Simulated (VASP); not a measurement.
# Structure of BPO₄

BPO₄ in the tetragonal space group I4̄, with a = 4.440 Å and c = 6.710 Å. This is the relaxed structure, by PBE in VASP.

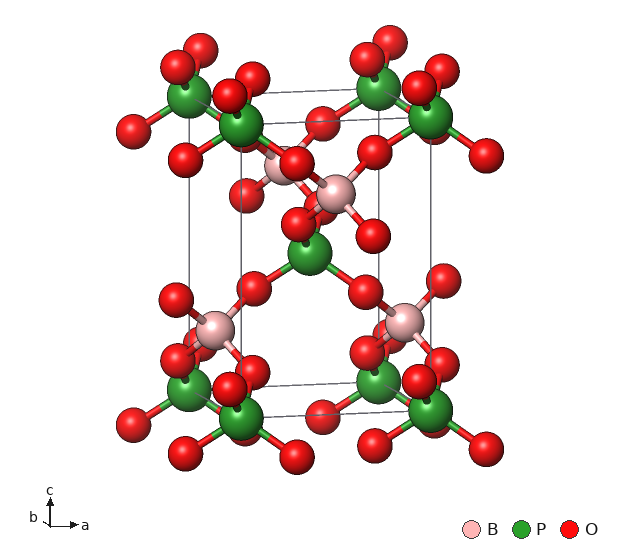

Thin lines mark the conventional cell. Atoms beyond the cell are drawn where they complete the neighbours of those inside.

Each B has four O neighbours, 1.47 Å away, at the corners of a tetrahedron. Around each P lie four O, at the corners of a tetrahedron, 1.54 Å away. No two BO₄ tetrahedra have an atom in common. No two PO₄ tetrahedra have an atom in common. Each O is bound to one B and one P. The bonds link all atoms into one three-dimensional net.

With 2 formula units in a cell of 132.3 Å³ the density is 2.66 g/cm³.

Measured cost: 1.9 min on 4 MPI ranks of Intel Xeon Platinum 8488C (Sapphire Rapids), shared host (VASP, cell relaxation, PBE, BPO4, 6 atoms, k-mesh 8×8×8, cutoff 520 eV).
